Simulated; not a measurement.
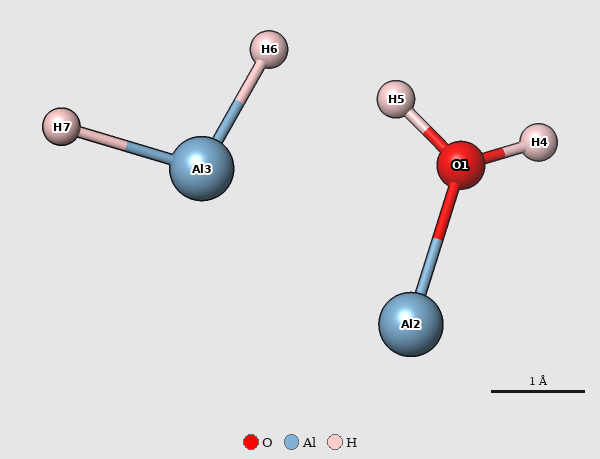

The structure as given in the input (ball-and-stick view, seen at a tilt; atoms are numbered from 1 in the order of the input). Sticks mark near contacts. Bond lengths as drawn: Al–H 1.61 to 1.70 Å, Al–O 2.04 Å and H–O 0.96 to 1.00 Å.

# Single-point calculation of Al2H4O

System: Al2H4O.
Method: RKS wB97M-V/def2-TZVPP.

The geometry comes from this level: PBE0-D4/def2-TZVP.

### Input file
```yaml
crystal:
  periodic: [false, false, false]
  atoms:
    - {symbol: O, position_ang: [-1.152282, -1.102723, -0.396072]}
    - {symbol: Al, position_ang: [-0.775537, 0.645367, -1.387107]}
    - {symbol: Al, position_ang: [1.044064, 0.516151, 0.759707]}
    - {symbol: H, position_ang: [-1.802634, -1.787741, -0.575076]}
    - {symbol: H, position_ang: [-0.581511, -1.302626, 0.405949]}
    - {symbol: H, position_ang: [0.508977, -0.974382, 1.365449]}
    - {symbol: H, position_ang: [2.245810, 0.996322, 1.719810]}
basis:
  gaussian: {orbitals: def2-TZVPP}
hamiltonian: {xc: {name: wB97M-V}}
```

Run on 2 threads of Intel Xeon @ 2.50GHz, 31 GiB of memory available, shared host.

Command:
```bash
dft run in.yaml --threads 2 --pin off --events-out ev --progress --plain --max-ram 4352MiB
```

### The program's output
```
Functional definition: wB97M-V
  name "wB97M-V"
  cite "Mardirossian & Head-Gordon, J. Chem. Phys. 144, 214110 (2016) doi:10.1063/1.4952647"
  cite "Becke, J. Chem. Phys. 107, 8554 (1997) doi:10.1063/1.475007"
  cite "Vydrov & Van Voorhis, J. Chem. Phys. 133, 244103 (2010) doi:10.1063/1.3521275"
  # Of w^i u^j: cxij and so on, Table III.
  parameter omega = 0.3/bohr
  parameter cx = 0.15
  parameter cx01 = 1.007
  parameter cx10 = 0.259
  parameter css00 = 0.443
  parameter css04 = -1.437
  parameter css10 = -4.535
  parameter css20 = -3.390
  parameter css43 = 4.278
  parameter cos00 = 1.000
  parameter cos10 = 1.358
  parameter cos20 = 2.924
  parameter cos21 = -8.812
  parameter cos60 = -1.390
  parameter cos61 = 9.142
  parameter b = 6.0
  parameter c = 0.01
  gx(w, u) = 1 - cx + cx01*u + cx10*w
  gss(w, u) = css00 + css04*u^4 + css10*w + css20*w^2 + css43*w^4*u^3
  gos(w, u) = cos00 + cos10*w + (cos20 + cos21*u)*w^2 + (cos60 + cos61*u)*w^6
  exchange = spin_sum(e_x_unif_sr(omega)*gx(b97_w, b97_u_x)) + cx*exact_x_sr(omega) + exact_x_lr(omega)
  correlation = spin_sum(e_c_pw_mod_same_spin*gss(b97_w, b97_u_same))
      + integral(e_c_pw_mod_opposite_spin*gos(b97_w_opposite, b97_u_opposite)) + vv10(b, c)
931 factors; their error is unknown
237 factors; integrals over basis functions are off by at most 1.8e-5 eV
mean field evaluation 1: about -15300.8194 eV, gradient 4.2e1 eV
mean field evaluation 2: about -15300.5946 eV, gradient 4.8e1 eV
mean field evaluation 4: about -15304.0944 eV, gradient 7.2e-1 eV
mean field evaluation 8: about -15304.1122 eV, gradient 2.4e-1 eV
mean field evaluation 16: about -15304.1124 eV, gradient 4.6e-5 eV
mean field -15304.11236140 eV, -562.4157557816 hartree, gradient 4.6e-5 eV, S^2 0.000000; 0 other end points of the search recorded, 0 dependent functions left out
reference -15304.11241023 eV, -562.4157575758 hartree; 19, 19 occupied and 152, 152 virtual orbitals, 931 factors
Total energy: -15304.11241023 eV, -562.4157575758 hartree
```

### Results in brief

| quantity | value |
| --- | --- |
| outcome | converged |
| total energy | −15304.1124 eV |
| SCF solution under orbital rotations | stable |
| wall time | 11 s (CPU time 21 s) |
| peak memory | 0.44 GiB |
